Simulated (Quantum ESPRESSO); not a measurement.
# Density of states and valence spectrum of 1T-CdCl₂ monolayer

1T-CdCl₂ monolayer, a = 3.858 Å in the plane. Computed with LDA in Quantum ESPRESSO (a plane-wave cutoff of 544 eV and 8 × 8 × 1 k-points). Each shell's density of states is weighted with its atomic cross section and its angular factor (linearly polarised light, analyser at 0°) and broadened (Gaussian of 0.3 eV, Lorentzian of 0.1 eV). Atoms further below the surface count less.

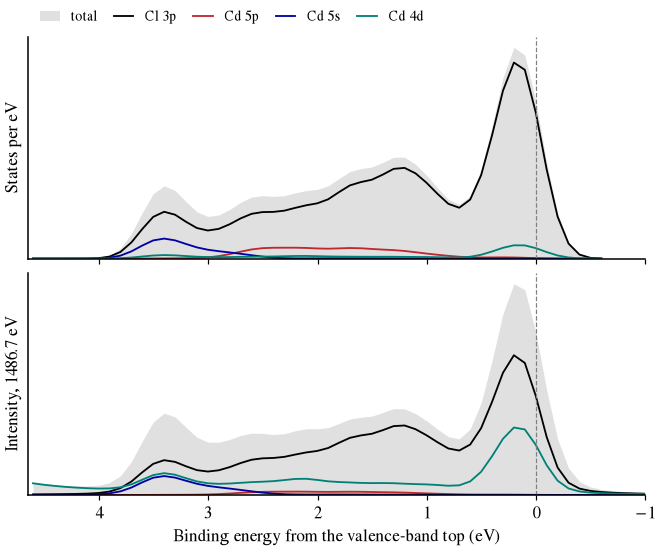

Of the filled states in the plot 84 % are Cl 3p, but they give 67 % of the intensity that these states yield at 1486.7 eV, since their cross section per electron is small. In the plot the spectrum peaks at 0.2 eV (Cl 3p, 67 %), 1.3 eV (Cl 3p, 80 %) and 3.4 eV (a mix, Cl 3p first with 43 %). Other strong lines lie outside the plot: Cd 4d at 6.0 eV and Cl 3s at 13.0 eV. Measured levels of such inner shells lie deeper. Spin–orbit coupling, left out here, splits the Cd 4d line.

Kohn–Sham levels stand in for ionisation energies here, which is an approximation.

Measured cost of this study's runs, whether or not they are used above (LDA, CdCl2, 3 atoms, k-mesh 8×8×1, cutoff 544.2 eV), all on 4 MPI ranks of Arm Neoverse V1, shared host:

| program | run | wall time |
| --- | --- | --- |
| Quantum ESPRESSO's pw.x | SCF | 39 s |
| Quantum ESPRESSO's projwfc.x | projections | 1.2 s |

Each time is that of one step. Some steps read the files of earlier runs, which need not all be listed here.

[This study's Quantum ESPRESSO runs used version 7.5.]
